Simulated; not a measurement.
## One crystal, many levels of theory: Be3N2 (P6_3/mmc)

Which level of theory is worth its cost for the gap of Be3N2 (P6_3/mmc)?

Calculated with an electronic-structure code; density functionals, hybrids and G0W0, plane waves, PAW.

### 1. Starting point

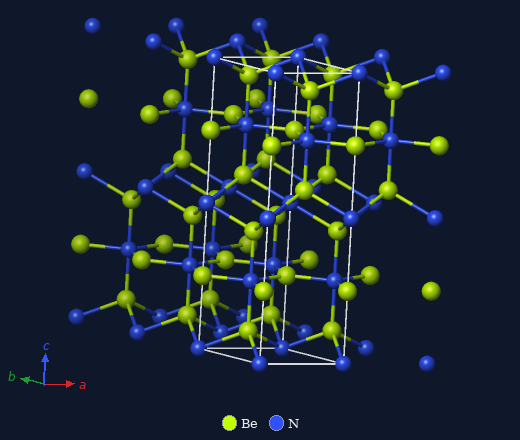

The cell as given, slightly off an axis (beryllium green, nitrogen blue). 2×3×1 cells are drawn. Bonds to atoms that aren't drawn are left out. Some periodic images of atoms are drawn too.

Structure file:

```cif
data_structure
_symmetry_space_group_name_H-M 'P 1'
_symmetry_Int_Tables_number 1
_cell_length_a 2.8417
_cell_length_b 2.8417
_cell_length_c 9.7468
_cell_angle_alpha 90.000
_cell_angle_beta 90.000
_cell_angle_gamma 120.000
_cell_volume 68.16
loop_
_atom_site_label
_atom_site_type_symbol
_atom_site_fract_x
_atom_site_fract_y
_atom_site_fract_z
_atom_site_occupancy
Be1 Be 0.33333 0.66667 0.07849 1
Be2 Be 0.66667 0.33333 0.57849 1
Be3 Be 0.66667 0.33333 0.92151 1
Be4 Be 0.33333 0.66667 0.42151 1
Be5 Be 0.00000 0.00000 0.25000 1
Be6 Be 0.00000 0.00000 0.75000 1
N7 N 0.00000 0.00000 0.00000 1
N8 N 0.00000 0.00000 0.50000 1
N9 N 0.33333 0.66667 0.25000 1
N10 N 0.66667 0.33333 0.75000 1
```

The cell and positions are those that the Materials Project relaxed with its own functionals (PBE, PBE+U or r2SCAN), kept fixed.

### 2. LDA on the 12×12×2 mesh

The cheap functional maps the bands first; the places of the edges decide which points the dearer methods must see.

This step: DFT, LDA, plane waves, PAW; PAW set soft_1.

Contents of input.yaml:

```yaml
crystal:
  lattice:
    - [2.8416792263, 0.0, 0.0]
    - [-1.4208396132, 2.4609663994, 0.0]
    - [0.0, 0.0, 9.74684101]
  atoms:
    - { symbol: Be, position: [0.33333333, 0.66666667, 0.07848597] }
    - { symbol: Be, position: [0.66666667, 0.33333333, 0.57848597] }
    - { symbol: Be, position: [0.66666667, 0.33333333, 0.92151403] }
    - { symbol: Be, position: [0.33333333, 0.66666667, 0.42151403] }
    - { symbol: Be, position: [0.0, 0.0, 0.25] }
    - { symbol: Be, position: [0.0, 0.0, 0.75] }
    - { symbol: "N", position: [0.0, 0.0, 0.0] }
    - { symbol: "N", position: [0.0, 0.0, 0.5] }
    - { symbol: "N", position: [0.33333333, 0.66666667, 0.25] }
    - { symbol: "N", position: [0.66666667, 0.33333333, 0.75] }
kpoints:
  mp_grid: { grid: [12, 12, 2] }
  band_path:
    path:
      - [[0.0, 0.0, 0.0], [0.5, 0.0, 0.0], [0.33333333, 0.33333333, 0.0], [0.0, 0.0, 0.0], [0.0, 0.0, 0.5], [0.5, 0.0, 0.5], [0.33333333, 0.33333333, 0.5], [0.0, 0.0, 0.5]]
      - [[0.5, 0.0, 0.5], [0.5, 0.0, 0.0]]
      - [[0.33333333, 0.33333333, 0.5], [0.33333333, 0.33333333, 0.0]]
    npoints: 10
hamiltonian:
  xc: lda
  pseudopotentials: { kind: paw, paw: { folder: soft_1 }, xc_functional: pbe }
scf:
  occupations: { method: fermi_dirac, width: 0.02 }
  n_extra_bands: 7
output:
  eigenvalues: true
  forces: true
  stress: true
  write_density: true
  write_potential: true
  elf: true
  volumetric_format: npy
```

On the command line:

```console
> dft run input.yaml --threads 3 --pin off --max-ram 92160MiB --backend cuda --events-out ev --progress --plain --runs-dir out --devices 1 --max-vram 13GiB
```

Numbers of over 12 decimals in the logs are rounded to 6 here.

Log:

```text
scf.n_extra_bands = 7 over 16 filled bands (N_el = 32.0): the run solves 23 bands
GPUs: using 1 of 1 available (devices: 1).
Engine: dft, x86_64-unknown-linux-gnu
Pseudopotentials: kind: paw
Pseudopotential: Be, paw, valence charge 2, recommended cutoff 420 eV (normal), soft_1/Be.paw
Pseudopotential: N, paw, valence charge 5, recommended cutoff 420 eV (normal), soft_1/N.paw
Functional definition: SPW92
  exchange = slater_x
  correlation = pw_c
device memory: the entry about to start is reckoned to put 1.8 GiB on a device that reports 71.0 GiB free (of which the cap on the GPU budget leaves the run 13.0 GiB)
GPU FFT provider: cuFFT
GPU libraries: cuBLAS 13.8.2, cuFFT 12.4.0, cuSOLVER 12.3.4
Crystal: 10 atoms, lattice volume = 68.162 Å³
Basis set: ecut = 420 eV, 1329 PW (Γ)
Bands: 23, of which v1, the nominal top of the filled ones, is band 16 counted from 1 (15 counted from 0)
Symmetry: 24 space group operations
Space group: P63/mmc (ITA 194), of the structure as read, at distance tolerance 4.1e-5 Å
k-points: 38 of 288
Non-local potential: Be, projectors of the file, l = 0: 2, l = 1: 2, l = 2: 1
Non-local potential: N, projectors of the file, l = 0: 2, l = 1: 2, l = 2: 1
PAW form: soft (Blöchl's): semilocal exchange-correlation on the pseudo side does not see the compensation charge
PAW frozen core: Be, regenerated for the run's functional, and the local potential with it (the file was generated under x = pbe(κ = 0.804, μ = 0.219515), c = pbe(β = 0.066725))
PAW frozen core: N, regenerated for the run's functional, and the local potential with it (the file was generated under x = pbe(κ = 0.804, μ = 0.219515), c = pbe(β = 0.066725))
PAW one-centre angular grid: Be, 110 points (default); XC on 64 Gauss nodes
PAW one-centre angular grid: N, 110 points (default); XC on 64 Gauss nodes
Initial density: superposition of atomic densities (chi_scale 0.1, normalization cell, long waves kept (reshape's long-wave potential 0.01 eV rms))
Initial wavefunctions: pseudopotential atomic-orbital guess
GPU buffer pool allocated for 28800 grid points (all kernels)
GPU transforms: local potential and band sums: pruned to the plane-wave sphere, on 20×20×72
Functional: x = slater, c = lda
SCF iter   1: F=—  HF=-2040.462890 eV  |F-HF|=—  |Δ(HF+E_count)|=         —  Δρ=1.22e-1  dr2=1.15e1  ethr=3.10e-3  ⟨swp⟩=8.2  Hψ=4951  notcnv=0
preconditioner: auto → none  [insulator: Δε(μ)=4.831 eV  Ē_g=14.920 eV  σ=0.020 eV  W_gap=1.00  n_scr=6 (ndim 8)  ℏωp=25.4 eV  f_vac=0.000  D(μ)=0.00/eV (n_scr^D=0)  ε∞_Penn≈3.9]
SCF iter   2: F=—  HF=-2036.850489 eV  |F-HF|=—  |Δ(HF+E_count)|=    3.61e0  Δρ=3.73e-2  dr2=5.02e-1  ethr=3.10e-3  ⟨swp⟩=3.1  Hψ=2280  notcnv=0  defer=38
SCF iter   3: F=—  HF=-2036.751701 eV  |F-HF|=—  |Δ(HF+E_count)|=   9.88e-2  Δρ=1.49e-2  dr2=8.98e-2  ethr=1.57e-3  ⟨swp⟩=1.9  Hψ=1295  notcnv=0  defer=38
SCF iter   4: F=—  HF=-2036.736481 eV  |F-HF|=—  |Δ(HF+E_count)|=   1.52e-2  Δρ=1.19e-3  dr2=9.33e-4  ethr=2.81e-4  ⟨swp⟩=2.0  Hψ=1061  notcnv=0  defer=38
SCF iter   5: F=—  HF=-2036.736346 eV  |F-HF|=—  |Δ(HF+E_count)|=   1.36e-4  Δρ=3.62e-4  dr2=4.25e-5  ethr=2.91e-6  ⟨swp⟩=2.0  Hψ=1370  notcnv=0  defer=38
SCF iter   6: F=—  HF=-2036.736322 eV  |F-HF|=—  |Δ(HF+E_count)|=   2.37e-5  Δρ=8.42e-5  dr2=3.44e-6  ethr=1.33e-7  ⟨swp⟩=2.0  Hψ=1408  notcnv=0  defer=38
SCF iter   7: F=-2036.736321 eV  HF=-2036.736321 eV  |F-HF|=2.58e-8  |Δ(HF+E_count)|=   1.07e-6  Δρ=9.29e-6  dr2=3.78e-8  ethr=3.13e-10  ⟨swp⟩=13.3  Hψ=7081  notcnv=0
SCF 1 converged in 7 iterations: F = -2036.736321 eV  dr2 = 3.78e-8
[...]
device memory: the entry about to start is reckoned to put 2.3 GiB on a device that reports 69.3 GiB free (of which the cap on the GPU budget leaves the run 13.0 GiB)
NSCF: frozen V_eff on 93 k-points, pencils in batches of 32, up to order 104
SCF converged after 7 iterations
Free energy (F): -2036.736321 eV
Harris-Foulkes:  -2036.736321 eV  (|F-HF|=2.58e-8)
Internal energy: -2036.736321 eV  (E = F + TS)
E sigma→0 (E₀):  -2036.736321 eV
Fermi energy:    9.304706 eV
--- Per-component energies (eV) ---
  E_band       = 50.085194
  E_kinetic    = 656.482378
  E_local      = -765.598491  (includes V_loc(G=0)·N_el)
  E_nonlocal   = 168.645660
  E_hartree    = 258.598591
  E_xc         = -361.054118
  E_vxc        = -430.193348  (∫ρ·V_xc dr)
  E_paw        = -804.288354  (= ΣΔE_a)
  E_vpaw       = -96.456603  (= ΣTr[D̂ρ^β])
  E_aug_tail   = 0.003385  (compensation charges beyond the density's cutoff)
  E_ewald      = -1190.027271
  E_core_change = 0.501899  (= ΣΔE_core)
  E_smearing   = -0.000000  (= −TS)
  E_closure    = 0.000000  (closes the sum)
  Σ components = -2036.736321   (vs F -2036.736321, Δ=0.00e0)
--- Forces (eV/Å), atoms counted from 1 ---
  atom   1  Be    -0.00000000     0.00000000    -0.04952847
  atom   2  Be     0.00000000    -0.00000000    -0.04952847
  atom   3  Be     0.00000000    -0.00000000     0.04952847
  atom   4  Be    -0.00000000     0.00000000     0.04952847
  atom   5  Be    -0.00000000     0.00000000     0.00000000
  atom   6  Be     0.00000000    -0.00000000    -0.00000000
  atom   7  N     -0.00000000    -0.00000000     0.00000000
  atom   8  N      0.00000000     0.00000000     0.00000000
  atom   9  N      0.00000000     0.00000000     0.00000000
  atom  10  N     -0.00000000     0.00000000    -0.00000000
  max |Σ_I F_I| component: 1.67e-16 eV/Å
--- Stress (GPa, compression-positive) ---
       -7.584241      -0.000000      -0.000000
       -0.000000      -7.584241       0.000000
       -0.000000       0.000000      -7.666307
  P = ⅓ Tr σ = -7.6116 GPa (-76.116 kbar)
--- Band table (eV; the first three rows and the last of 38) ---
  k-point 0: bands = [... 12 lower, 7.1844, 7.2851, 7.6778, 7.6778, 13.8966, 14.8224, 15.3849, 15.9182, ... 3 higher]
  k-point 1: bands = [... 12 lower, 7.4849, 7.4849, 7.4849, 7.4849, 14.5193, 14.5193, 15.7072, 15.7072, ... 3 higher]
  k-point 2: bands = [... 12 lower, 7.0437, 7.2369, 7.2694, 7.5829, 14.1476, 15.0165, 15.6587, 15.8575, ... 3 higher]
  k-point 37: bands = [... 12 lower, 4.6710, 4.6710, 6.0338, 6.0338, 13.6106, 13.6106, 14.2835, 14.2835, ... 3 higher]
```

Run time: 6.8 s. Hardware: 1 × NVIDIA H100 80GB HBM3 (shared by 6 runs) with 3 threads of AMD EPYC 7R13 (Zen 3), shared host; peak memory 0.89 GiB.

Numbers from this step:

| Item | Value |
| --- | --- |
| pressure | -7.612 GPa |
| filled bands | 16 |
| gap | 3.261 eV |
| valence top at | Γ |
| conduction bottom at | M |
| least direct gap | 4.652 eV |

The gap is indirect, with the least direct gap 1.39 eV higher. The pressure of -8 GPa says that this functional would shrink the cell; it is kept.

### 3. r2SCAN on the 12×12×2 mesh

The meta-GGA depends on the orbitals through the kinetic-energy density, which usually opens the gap somewhat.

This step: DFT, r2SCAN, plane waves, PAW; PAW set soft_1.

Contents of input.yaml:

```yaml
crystal:
  lattice:
    - [2.8416792263, 0.0, 0.0]
    - [-1.4208396132, 2.4609663994, 0.0]
    - [0.0, 0.0, 9.74684101]
  atoms:
    - { symbol: Be, position: [0.33333333, 0.66666667, 0.07848597] }
    - { symbol: Be, position: [0.66666667, 0.33333333, 0.57848597] }
    - { symbol: Be, position: [0.66666667, 0.33333333, 0.92151403] }
    - { symbol: Be, position: [0.33333333, 0.66666667, 0.42151403] }
    - { symbol: Be, position: [0.0, 0.0, 0.25] }
    - { symbol: Be, position: [0.0, 0.0, 0.75] }
    - { symbol: "N", position: [0.0, 0.0, 0.0] }
    - { symbol: "N", position: [0.0, 0.0, 0.5] }
    - { symbol: "N", position: [0.33333333, 0.66666667, 0.25] }
    - { symbol: "N", position: [0.66666667, 0.33333333, 0.75] }
kpoints:
  mp_grid: { grid: [12, 12, 2] }
  band_path:
    path:
      - [0.0, 0.0, 0.0]
      - [0.5, 0.0, 0.0]
      - [0.33333333, 0.33333333, 0.0]
      - [0.0, 0.0, 0.5]
      - [0.5, 0.0, 0.5]
      - [0.33333333, 0.33333333, 0.5]
      - [0.466666666, 0.066666666, 0.0]
    npoints: 1
hamiltonian:
  xc: r2scan
  pseudopotentials: { kind: paw, paw: { folder: soft_1 } }
scf:
  occupations: { method: fixed }
  n_extra_bands: 7
output:
  eigenvalues: true
  forces: true
  stress: true
```

Log:

```text
[...]
GPUs: using 1 of 1 available (devices: 1).
[...]
GPU FFT provider: cuFFT
GPU libraries: cuBLAS 13.8.2, cuFFT 12.4.0, cuSOLVER 12.3.4
Crystal: 10 atoms, lattice volume = 68.162 Å³
Basis set: ecut = 500 eV, 1739 PW (Γ), exchange–correlation on 96×96×288 points (64 copies of the dense FFT grid, shifted against one another)
Bands: 23, of which v1, the nominal top of the filled ones, is band 16 counted from 1 (15 counted from 0)
Symmetry: 24 space group operations
[...]
k-points: 38 of 288
[...]
GPU buffer pool allocated for 41472 grid points (all kernels)
[...]
SCF iter   1: F=—  HF=-2113.048957 eV  |F-HF|=—  |Δ(HF+E_count)|=         —  Δρ=1.24e-1  dr2=1.20e1  dr2_τ=1.92e0  ethr=3.10e-3  ⟨swp⟩=4.0  Hψ=3785  notcnv=0  defer=173
[...]
atom   5  Be     0.00000000    -0.00000000     0.00000000
  atom   6  Be    -0.00000000     0.00000000    -0.00000000
  atom   7  N     -0.00000000    -0.00000000     0.00000000
  atom   8  N      0.00000000     0.00000000    -0.00000000
  atom   9  N      0.00000000    -0.00000000     0.00000000
  atom  10  N     -0.00000000     0.00000000    -0.00000000
  max |Σ_I F_I| component: 9.25e-18 eV/Å
--- Stress (GPa, compression-positive) ---
       -1.433577      -0.000000      -0.000000
        0.000000      -1.433577       0.000000
       -0.000000       0.000000      -1.213472
  P = ⅓ Tr σ = -1.3602 GPa (-13.602 kbar)
--- Band table (eV; the first three rows and the last of 38) ---
  k-point 0: bands = [... 12 lower, 7.2186, 7.3453, 7.7295, 7.7295, 14.5806, 15.6092, 16.2517, 17.0584, ... 3 higher]
  k-point 1: bands = [... 12 lower, 7.5361, 7.5361, 7.5361, 7.5361, 15.2677, 15.2677, 16.5957, 16.5957, ... 3 higher]
  k-point 2: bands = [... 12 lower, 7.0773, 7.2973, 7.3023, 7.6349, 14.8610, 15.8512, 16.5664, 16.9707, ... 3 higher]
  k-point 37: bands = [... 12 lower, 4.6641, 4.6641, 6.0659, 6.0659, 14.4984, 14.4984, 15.2534, 15.2534, ... 3 higher]
[key lines of the parts left out:]
SCF converged after 8 iterations
Free energy (F): -2111.167684 eV
Fermi energy:    7.729476 eV
```

Wall time 6.8 s (1 × NVIDIA H100 80GB HBM3 (shared by 6 runs) with 3 threads); peak memory 1 GiB; 6.1 s of CPU time.

This step gave:

| Item | Value |
| --- | --- |
| pressure | -1.360 GPa |
| gap | 3.997 eV |
| valence top at | Γ |
| conduction bottom at | M |
| least direct gap | 5.420 eV |

The gap stands +0.74 eV against LDA.

### 4. HSE06 on the 6×6×2 mesh

HSE06 mixes in a quarter of exact exchange at short range. Exchange couples all pairs of k points, which makes a full band path dear, so levels are read on the mesh and at chosen points.

This step: DFT, HSE06, plane waves, PAW; PAW set soft_1.

input.yaml, as its differences from that of step 3:

```diff
@@ -17,3 +17,3 @@
 kpoints:
-  mp_grid: { grid: [12, 12, 2] }
+  mp_grid: { grid: [6, 6, 2] }
   band_path:
@@ -29,3 +29,3 @@
 hamiltonian:
-  xc: r2scan
+  xc: hse06
   pseudopotentials: { kind: paw, paw: { folder: soft_1 } }
@@ -36,3 +36 @@
   eigenvalues: true
-  forces: true
-  stress: true
```

Log:

```text
[...]
GPUs: using 1 of 1 available (devices: 1).
[...]
davidson cushion auto → on  (no smearing: the cushion is to keep the highest requested band from converging to the state above it; pin scf.eigensolver.cushion to override)
[...]
GPU FFT provider: cuFFT
GPU libraries: cuBLAS 13.8.2, cuFFT 12.4.0, cuSOLVER 12.3.4
Crystal: 10 atoms, lattice volume = 68.162 Å³
Basis set: ecut = 420 eV, 1329 PW (Γ)
[...]
Fermi energy:    7.040958 eV
[...]
--- Band table (eV; the first three rows and the last of 14) ---
  k-point 0: bands = [... 12 lower, 6.4580, 6.6793, 7.0410, 7.0410, 14.6884, 15.7615, 16.3548, 17.0871, ... 3 higher]
  k-point 1: bands = [... 12 lower, 6.8325, 6.8325, 6.8325, 6.8325, 15.4121, 15.4121, 16.6966, 16.6966, ... 3 higher]
  k-point 2: bands = [... 12 lower, 5.8270, 5.9137, 6.4730, 6.6528, 15.5291, 15.7157, 16.3344, 16.7912, ... 3 higher]
  k-point 13: bands = [... 12 lower, 3.8421, 3.8421, 5.2969, 5.2969, 14.4601, 14.4601, 15.3169, 15.3169, ... 3 higher]
[key lines of the parts left out:]
Free energy (F): -2103.767400 eV
```

The job ended after 25 s (1 × NVIDIA H100 80GB HBM3 (shared by 6 runs) with 3 threads; peak memory 1.3 GiB; 28 s of CPU time).

Numbers from this step:

| Item | Value |
| --- | --- |
| gap | 4.626 eV |
| valence top at | Γ |
| conduction bottom at | M |
| least direct gap | 6.106 eV |

The gap stands +1.37 eV against LDA.

### 5. PBE0 on the 6×6×2 mesh

PBE0 keeps its quarter of exact exchange at all distances, which suits crystals with ε∞ near 4 best.

This step: DFT, PBE0, plane waves, PAW; PAW set soft_1.

input.yaml, as its differences from that of step 4:

```diff
@@ -29,3 +29,3 @@
 hamiltonian:
-  xc: hse06
+  xc: pbe0
   pseudopotentials: { kind: paw, paw: { folder: soft_1 } }
```

Log:

```text
[...]
GPUs: using 1 of 1 available (devices: 1).
[...]
GPU FFT provider: cuFFT
GPU libraries: cuBLAS 13.8.2, cuFFT 12.4.0, cuSOLVER 12.3.4
Crystal: 10 atoms, lattice volume = 68.162 Å³
Basis set: ecut = 420 eV, 1329 PW (Γ)
Bands: 23, of which v1, the nominal top of the filled ones, is band 16 counted from 1 (15 counted from 0)
Symmetry: 24 space group operations
[...]
k-points: 14 of 72
[...]
Fermi energy:    6.658378 eV
[...]
--- Band table (eV; the first three rows and the last of 14) ---
  k-point 0: bands = [... 12 lower, 6.0656, 6.2983, 6.6584, 6.6584, 15.0548, 16.1422, 16.7354, 17.4749, ... 3 higher]
  k-point 1: bands = [... 12 lower, 6.4479, 6.4479, 6.4479, 6.4479, 15.7884, 15.7884, 17.0785, 17.0785, ... 3 higher]
  k-point 2: bands = [... 12 lower, 5.4330, 5.5184, 6.0897, 6.2676, 15.9046, 16.0993, 16.7150, 17.1804, ... 3 higher]
  k-point 13: bands = [... 12 lower, 3.4441, 3.4441, 4.9049, 4.9049, 14.8338, 14.8338, 15.7024, 15.7024, ... 3 higher]
[key lines of the parts left out:]
Free energy (F): -2104.261031 eV
```

Elapsed: 20 s, on 1 × NVIDIA H100 80GB HBM3 (shared by 6 runs) with 3 threads; peak memory 1.2 GiB.

Numbers from this step:

```yaml
gap: 5.366 eV
valence_top_at: Γ
conduction_bottom_at: M
least_direct_gap: 6.847 eV
```

The gap stands +2.10 eV against LDA.

### 6. G0W0@LDA, 6×6×2 mesh, 373 empty bands, screening to 180 eV, PAW set soft_1 files

Now the one-shot GW correction: screening in the RPA, then the self-energy of the levels asked for. This step takes PAW set soft_1 files.

This step: G0W0 on LDA, plane waves, PAW; PAW set soft_1.

input.yaml, as its differences from that of step 5:

```diff
@@ -18,19 +18,12 @@
   mp_grid: { grid: [6, 6, 2] }
-  band_path:
-    path:
-      - [0.0, 0.0, 0.0]
-      - [0.5, 0.0, 0.0]
-      - [0.33333333, 0.33333333, 0.0]
-      - [0.0, 0.0, 0.5]
-      - [0.5, 0.0, 0.5]
-      - [0.33333333, 0.33333333, 0.5]
-      - [0.466666666, 0.066666666, 0.0]
-    npoints: 1
 hamiltonian:
-  xc: pbe0
-  pseudopotentials: { kind: paw, paw: { folder: soft_1 } }
+  xc: lda
+  pseudopotentials: { kind: paw, paw: { folder: soft_1 }, xc_functional: pbe }
 scf:
   occupations: { method: fixed }
-  n_extra_bands: 7
-output:
-  eigenvalues: true
+gw:
+  n_empty_bands: 373
+  ecut_chi: 180.0
+  qp_bands: [v3, c3]
+  qp_kpoints: band_edges
+  screening: { model: contour_deformation }
```

Log:

```text
GPUs: using 1 of 1 available (devices: 1).
[...]
GPU FFT provider: cuFFT
GPU libraries: cuBLAS 13.8.2, cuFFT 12.4.0, cuSOLVER 12.3.4
Crystal: 10 atoms, lattice volume = 68.162 Å³
Basis set: ecut = 420 eV, 1329 PW (Γ)
Bands: 26, of which v1, the nominal top of the filled ones, is band 16 counted from 1 (15 counted from 0)
Symmetry: 24 space group operations
[...]
k-points: 14 of 72
[...]
1    15      7.4856   -22.0808     2.9389   -18.2846  0.7948     6.6229     6.6283  root
[...]
13    16      6.0346   -20.8721     3.0610   -16.8637  0.7881     5.0793     5.0872  root
    13    17     13.6109    -6.3193    -4.6256   -11.8127  0.8300    14.4838    14.4787  root
    13    18     13.6109    -6.3193    -4.6256   -11.8127  0.8300    14.4838    14.4787  root
    13    19     14.2840    -7.3189    -4.9388   -13.3583  0.8173    15.3942    15.3846  root
[key lines of the parts left out:]
SCF converged after 9 iterations
Free energy (F): -2036.732270 eV
Fermi energy:    7.678545 eV
```

Wall time 24 s (1 × NVIDIA H100 80GB HBM3 (shared by 6 runs) with 3 threads); peak memory 1.5 GiB; 30 s of CPU time.

Numbers from this step:

| Property | Result |
| --- | --- |
| bands summed | 389 |
| RPA ε∞ on this mesh (eigenvalues) | 4.349, 4.349, 5.293 |
| plane waves in the screening matrix | 363 |
| G0W0 gap on the mesh | 4.879 eV |
| k of the valence top | 0, 0, 0 |
| k of the conduction bottom | 0, -0.5, 0 |
| starting gap on the mesh | 3.261 eV |
| least direct G0W0 gap on the computed points | 6.352 eV |

The gap on the mesh goes from 3.26 eV to 4.88 eV, a correction of +1.62 eV. Between the two edge states, bare exchange in place of the xc potential would open the gap by 8.69 eV, and correlation takes back 7.07 eV.

(Continued in part 2 of 2.)

[Paths, hosts, dates, memory and timing lines, banners, echoed tables and standing remarks are left out of the program output.]

[Logs are printed without paths, hosts, clocks, repeated set-up lines and the standing remarks that a program may print on its own settings, such as how far it seeks lower states.]

[Runs of the session that timed out or met a known fault of the program may be left out.]

[Cells called generated may have been cut or substituted from an entry of the Crystallography Open Database or the Materials Project.]

[Hosts, paths, dates, database ids (printed as entryN), source tags and the programs' standing remarks are cut or masked in the printed files.]
